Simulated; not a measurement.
# MgH2: what changed settings do

The task: vary one input for MgH2 at random, run each variation, and where one fails, undo its changes one group at a time.

Method: DFT PBE, scalar-relativistic, plane waves, PAW for the reference; the trials change it, as their inputs show.

9 further runs of the same task are left out: 3 that didn't finish, 6 set aside as unsound or not needed.

### 1 The starting structure

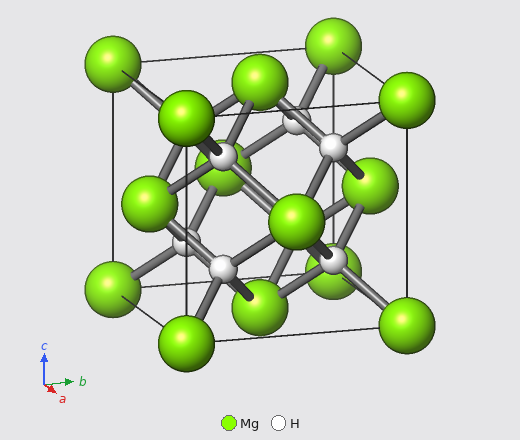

Start, viewed slightly off an axis; magnesium green, hydrogen white. Atoms on the faces are drawn again on the opposite ones. The cell drawn here is the conventional one.

Coordinates:

```xyz
3
Lattice="0.0000 2.3811 2.3811 2.3811 0.0000 2.3811 2.3811 2.3811 0.0000" Properties=species:S:1:pos:R:3 pbc="T T T"
Mg    0.0000    0.0000    0.0000
H     3.5716    3.5716    3.5716
H     1.1905    1.1905    1.1905
```

The structure comes from the Materials Project (structure only); it is used as listed.

### 2 The reference input

File input.yaml:

```yaml
crystal:
  lattice:
    - [0.0, 2.3810671667, 2.3810671667]
    - [2.3810671667, 0.0, 2.3810671667]
    - [2.3810671667, 2.3810671667, 0.0]
  atoms:
    - { symbol: Mg, position: [0.0, 0.0, 0.0] }
    - { symbol: H, position: [0.75, 0.75, 0.75] }
    - { symbol: H, position: [0.25, 0.25, 0.25] }
basis:
  ecutwfc: 420
kpoints:
  mp_grid: { grid: [8, 8, 8] }
hamiltonian:
  xc: pbe
scf:
  occupations: { method: gaussian, width: 0.1 }
output:
  forces: true
  stress: true
  eigenvalues: true
```

Its results, from an earlier run: -651.9207 eV/atom at zero smearing, pressure -0.26 GPa, largest force 0.000 eV/Å, no gap on the mesh, in 6 SCF cycles and 1.6 s.

These settings were drawn at random to show what each does; none of the numbers is a converged property of the crystal. Energies are extrapolated to zero smearing. Many trials also carry a cap on SCF cycles, which stays when other changes are undone.

### 3 Trial 1

Edit input.yaml of step 2 so:

```diff
@@ -6,5 +6,5 @@
   atoms:
-    - { symbol: Mg, position: [0.0, 0.0, 0.0] }
-    - { symbol: H, position: [0.75, 0.75, 0.75] }
-    - { symbol: H, position: [0.25, 0.25, 0.25] }
+    - { symbol: Mg, position: [-0.0283889869, 0.0594244992, 0.0055429779] }
+    - { symbol: H, position: [0.8130584551, 0.7336674893, 0.717584868] }
+    - { symbol: H, position: [0.2430949181, 0.2397883988, 0.2687233001] }
 basis:
```

The run is started by

```bash
$ dft run input.yaml --threads 1 --pin off --max-ram 1331MiB --backend cpu --events-out ev --progress --plain --runs-dir out
```

The log of the run, cut to the lines that bear on the results:

```text
[...]
SCF converged after 6 iterations
Free energy (F): -1955.643911 eV
[...]
E sigma→0 (E₀):  -1955.642910 eV
Entropy (-TS):   -0.002002 eV (-0.667 meV/atom)
Fermi energy:    5.819572 eV
[...]
--- Forces (eV/Å), atoms counted from 1 ---
  atom   1  Mg    -0.54332871     0.22989700    -0.28157323
  atom   2  H      0.60015031    -0.25570975    -0.07012908
  atom   3  H     -0.05681730     0.02581089     0.35170288
[...]
--- Stress (GPa, compression-positive) ---
        1.330717      -0.384047       1.039901
       -0.384047       1.559959      -1.233996
        1.039900      -1.233996       1.796681
  P = ⅓ Tr σ = 1.5625 GPa (15.625 kbar)
--- Band table (eV; the first three rows and the last of 260) ---
  k-point 0: bands = ["-70.7453", "-37.5028", "-37.4888", "-37.4794", "-4.2563", "6.5306", "14.7616", "15.0430", "15.2066", "17.4944"]
[...]
```

It took 11 s on 1 thread of an x86-64 CPU, shared host; peak memory 0.38 GiB.

The run converges in 6 SCF iterations on 260 irreducible k-points: energy 39.7 meV per atom above the reference, pressure 1.56 GPa, largest force 0.656 eV/Å, no gap on the mesh.

### 4 Trial 2

File input.yaml:

```yaml
crystal:
  lattice:
    - [0.0, 2.487367355, 2.487367355]
    - [2.487367355, 0.0, 2.487367355]
    - [2.487367355, 2.487367355, 0.0]
  atoms:
    - { symbol: Mg, position: [0.0, 0.0, 0.0] }
    - { symbol: H, position: [0.75, 0.75, 0.75] }
    - { symbol: H, position: [0.25, 0.25, 0.25] }
total_charge: 0.25
basis:
  ecutwfc: 420
kpoints:
  mp_grid: { grid: [8, 8, 8] }
hamiltonian:
  xc: pbe
scf:
  occupations: { method: gaussian, width: 0.1 }
  max_iter: 80
  convergence: { dr2_threshold: "1e-11 eV" }
  max_iterations: 100
output:
  forces: true
  stress: true
  eigenvalues: true
```

The run is started by

```bash
$ dft run input.yaml --threads 1 --pin off --max-ram 1331MiB --backend cpu --events-out ev --progress --plain --runs-dir out
```

The log of the run:

```text
Error: YAML parse error: error: line 21 column 3: unknown field `max_iterations`, expected one of max_iter, algorithm, n_extra_bands, self_checks, convergence, lower_state_search, omitted_lower_state_checks, lower_solution_reach, mixing, occupations, eigensolver, initial_density, exx
  --> <input>:21:3
   |
19 |   max_iter: 80
20 |   convergence: { dr2_threshold: "1e-11 eV" }
21 |   max_iterations: 100
   |   ^ unknown field `max_iterations`, expected one of max_iter, algorithm, n_extra_bands, self_checks, convergence, lower_state_search, omitted_lower_state_checks, lower_solution_reach, mixing, occupations, eigensolver, initial_density, exx
22 | output:
23 |   forces: true
   |
```

It took 0.03 s on 1 thread, shared host; peak memory 0.04 GiB.

The program refuses the input.

### 5 Trial 2, without the unknown key

Edit input.yaml of step 4 so:

```diff
@@ -20,3 +20,2 @@
   convergence: { dr2_threshold: "1e-11 eV" }
-  max_iterations: 100
 output:
```

The run is started by

```bash
$ dft run input.yaml --threads 1 --pin off --max-ram 1331MiB --backend cpu --events-out ev --progress --plain --runs-dir out
```

The log of the run, cut to the lines that bear on the results:

```text
[...]
SCF converged after 7 iterations
Free energy (F): -1956.650966 eV
[...]
E sigma→0 (E₀):  -1956.650739 eV
Entropy (-TS):   -0.000455 eV (-0.152 meV/atom)
Fermi energy:    3.134197 eV
[...]
--- Forces (eV/Å), atoms counted from 1 ---
  atom   1  Mg    -0.00000000     0.00000000     0.00000000
  atom   2  H      0.00000000    -0.00000000     0.00000000
  atom   3  H      0.00000000     0.00000000     0.00000000
[...]
--- Stress (GPa, compression-positive) ---
       -3.450176       0.000000       0.000000
        0.000000      -3.450176       0.000000
        0.000000      -0.000000      -3.450176
  P = ⅓ Tr σ = -3.4502 GPa (-34.502 kbar)
--- Band table (eV; the first three rows and the last of 29) ---
  k-point 0: bands = ["-71.9169", "-38.6681", "-38.6681", "-38.6681", "-4.4213", "5.1410", "13.5850", "13.5850", "13.5850", "15.5970"]
[...]
```

Wall time 1.9 s (1 thread of an x86-64 CPU, shared host); peak memory 0.28 GiB.

The run converges in 7 SCF iterations on 29 irreducible k-points: pressure -3.45 GPa (with the neutralising background of the charged cell), no gap on the mesh.

### 6 Trial 3

Edit input.yaml of step 2 so:

```diff
@@ -11,2 +11,3 @@
   ecutwfc: 420
+  ecutrho_ratio: 6
 kpoints:
```

The run is started by

```bash
$ dft run input.yaml --threads 1 --pin off --max-ram 1331MiB --backend cpu --events-out ev --progress --plain --runs-dir out
```

The log of the run, cut to the lines that bear on the results:

```text
Warning: RAYON_NUM_THREADS=1 ignored (pool sized by the plan → 1); use --threads N
[...]
Pseudopotentials: kind: paw
Pseudopotential: Mg, paw, valence charge 10, recommended cutoff 420 eV (normal), Mg.paw
Pseudopotential: H, paw, valence charge 1, recommended cutoff 420 eV (normal), H.paw
Functional definition: PBE
[...]
Crystal: 3 atoms, lattice volume = 26.999 Å³
Basis set: ecut = 420 eV, 531 PW (Γ), exchange–correlation on 60×60×60 points (8 copies of the dense FFT grid, shifted against one another)
Bands: 10, of which v1, the nominal top of the filled ones, is band 6 counted from 1 (5 counted from 0)
Symmetry: 48 space group operations
Space group: Fm-3m (ITA 225), of the structure as read, at distance tolerance 3.0e-5 Å
k-points: 29 of 512
[...]
SCF iter   1: F=—  HF=-1955.763679 eV  |F-HF|=—  |Δ(HF+E_count)|=         —  Δρ=3.41e-3  dr2=2.77e-3  ethr=1.77e-3  ⟨swp⟩=5.0  Hψ=1847  notcnv=0
[...]
SCF iter   6: F=-1955.762770 eV  HF=-1955.762770 eV  |F-HF|=2.27e-11  |Δ(HF+E_count)|=   1.75e-9  Δρ=4.35e-7  dr2=4.16e-11  ethr=1.71e-11  ⟨swp⟩=1.8  Hψ=884  notcnv=0
[...]
SCF converged after 6 iterations
Free energy (F): -1955.762770 eV
[...]
E sigma→0 (E₀):  -1955.762010 eV
Entropy (-TS):   -0.001519 eV (-0.506 meV/atom)
Fermi energy:    5.813557 eV
[...]
--- Forces (eV/Å), atoms counted from 1 ---
  atom   1  Mg    -0.00000000     0.00000000     0.00000000
  atom   2  H     -0.00000000     0.00000000     0.00000000
  atom   3  H      0.00000000     0.00000000    -0.00000000
[...]
--- Stress (GPa, compression-positive) ---
       -0.261431       0.000000      -0.000000
       -0.000000      -0.261431      -0.000000
        0.000000       0.000000      -0.261431
  P = ⅓ Tr σ = -0.2614 GPa (-2.614 kbar)
--- Band table (eV; the first three rows and the last of 29) ---
  k-point 0: bands = ["-70.7776", "-37.5227", "-37.5227", "-37.5227", "-4.2581", "6.5810", "15.0099", "15.0099", "15.0099", "17.6125"]
[...]
```

It took 1.7 s on 1 thread of an x86-64 CPU, shared host; peak memory 0.28 GiB.

The run converges in 6 SCF iterations on 29 irreducible k-points: the reference's energy to 0.01 meV per atom, pressure -0.26 GPa, no gap on the mesh.

### 7 Trial 4

Edit input.yaml of step 2 so:

```diff
@@ -11,8 +11,10 @@
   ecutwfc: 420
+  precision: f64
 kpoints:
-  mp_grid: { grid: [8, 8, 8] }
+  mp_grid: { grid: [8, 8, 8], shift: [0.5, 0.5, 0.5] }
 hamiltonian:
-  xc: pbe
+  xc: hse03
 scf:
   occupations: { method: gaussian, width: 0.1 }
+  max_iter: 51
 output:
@@ -21 +23,2 @@
   eigenvalues: true
+  dos: {}
```

The run is started by

```bash
$ dft run input.yaml --threads 1 --pin off --max-ram 1331MiB --backend cpu --events-out ev --progress --plain --runs-dir out
```

The log of the run:

```text
Error: YAML parse error: error: line 16 column 7: hamiltonian.xc: unknown variant `hse03`, expected one of `lda`, `lda-pw`, `pw92`, `pbe`, `pbesol`, `rpbe`, `revpbe`, `blyp`, `pbe0`, `revpbe0`, `b3lyp`, `b3lyp5`, `hse06`, `wpbeh`, `hiss`, `lc_wpbe`, `cam_b3lyp`, `hf`, `r2scan`, `r2scanh`, `r2scan0`, `r2scan50`
  --> <input>:16:7
   |
14 |   mp_grid: { grid: [8, 8, 8], shift: [0.5, 0.5, 0.5] }
15 | hamiltonian:
16 |   xc: hse03
   |       ^ hamiltonian.xc: unknown variant `hse03`, expected one of `lda`, `lda-pw`, `pw92`, `pbe`, `pbesol`, `rpbe`, `revpbe`, `blyp`, `pbe0`, `revpbe0`, `b3lyp`, `b3lyp5`, `hse06`, `wpbeh`, `hiss`, `lc_wpbe`, `cam_b3lyp`, `hf`, `r2scan`, `r2scanh`, `r2scan0`, `r2scan50`
17 | scf:
18 |   occupations: { method: gaussian, width: 0.1 }
   |
```

It took 0.04 s on 1 thread, shared host; peak memory 0.04 GiB.

The program refuses the input.

### 8 Trial 4, with the functional set back

Edit input.yaml of step 7 so:

```diff
@@ -15,3 +15,3 @@
 hamiltonian:
-  xc: hse03
+  xc: pbe
 scf:
```

The run is started by

```bash
$ dft run input.yaml --threads 1 --pin off --max-ram 1331MiB --backend cpu --events-out ev --progress --plain --runs-dir out
```

The log of the run, cut to the lines that bear on the results:

```text
Warning: crystal.symmetry: narrowed to the stabiliser of the k-point mesh — unitary ops 48 → 12; excluded 36 operations that carry a point of the 8×8×8 mesh (shift [0.5, 0.5, 0.5]) off the mesh (the run samples exactly the mesh kpoints.mp_grid names, as under crystal.symmetry.detect: [...]
Warning: RAYON_NUM_THREADS=1 ignored (pool sized by the plan → 1); use --threads N
[...]
Pseudopotentials: kind: paw
Pseudopotential: Mg, paw, valence charge 10, recommended cutoff 420 eV (normal), Mg.paw
Pseudopotential: H, paw, valence charge 1, recommended cutoff 420 eV (normal), H.paw
Functional definition: PBE
[...]
Crystal: 3 atoms, lattice volume = 26.999 Å³
Basis set: ecut = 420 eV, 531 PW (Γ), exchange–correlation on 48×48×48 points (8 copies of the dense FFT grid, shifted against one another)
Bands: 10, of which v1, the nominal top of the filled ones, is band 6 counted from 1 (5 counted from 0)
Symmetry: 12 space group operations
k-points: 60 of 512
[...]
SCF iter   1: F=—  HF=-1955.764974 eV  |F-HF|=—  |Δ(HF+E_count)|=         —  Δρ=4.56e-3  dr2=4.89e-3  ethr=1.77e-3  ⟨swp⟩=5.0  Hψ=3830  notcnv=0
[...]
SCF iter   6: F=-1955.763213 eV  HF=-1955.763213 eV  |F-HF|=1.41e-11  |Δ(HF+E_count)|=   1.25e-9  Δρ=3.70e-7  dr2=1.46e-11  ethr=9.76e-12  ⟨swp⟩=1.1  Hψ=1820  notcnv=0
[...]
SCF converged after 6 iterations
Free energy (F): -1955.763213 eV
[...]
E sigma→0 (E₀):  -1955.762374 eV
Entropy (-TS):   -0.001678 eV (-0.559 meV/atom)
Fermi energy:    5.702592 eV
[...]
--- Forces (eV/Å), atoms counted from 1 ---
  atom   1  Mg    -0.00000000     0.00000000    -0.00000000
  atom   2  H      0.00021596     0.00021596     0.00021596
  atom   3  H     -0.00021596    -0.00021596    -0.00021596
[...]
--- Stress (GPa, compression-positive) ---
       -0.139813       0.044664       0.044664
        0.044664      -0.139813       0.044664
        0.044664       0.044664      -0.139813
  P = ⅓ Tr σ = -0.1398 GPa (-1.398 kbar)
--- Band table (eV; the first three rows and the last of 60) ---
  k-point 0: bands = ["-70.7909", "-37.5366", "-37.5360", "-37.5360", "-4.1725", "6.4432", "14.6025", "14.9026", "14.9026", "17.8583"]
[...]
```

Wall time 3 s (1 thread of an x86-64 CPU, shared host); peak memory 0.28 GiB.

The run converges in 6 SCF iterations on 60 irreducible k-points: energy 0.12 meV per atom below the reference, pressure -0.14 GPa, no gap on the mesh. It warns that the mesh lowers the symmetry.

(Part 1 of 2 ends here.)
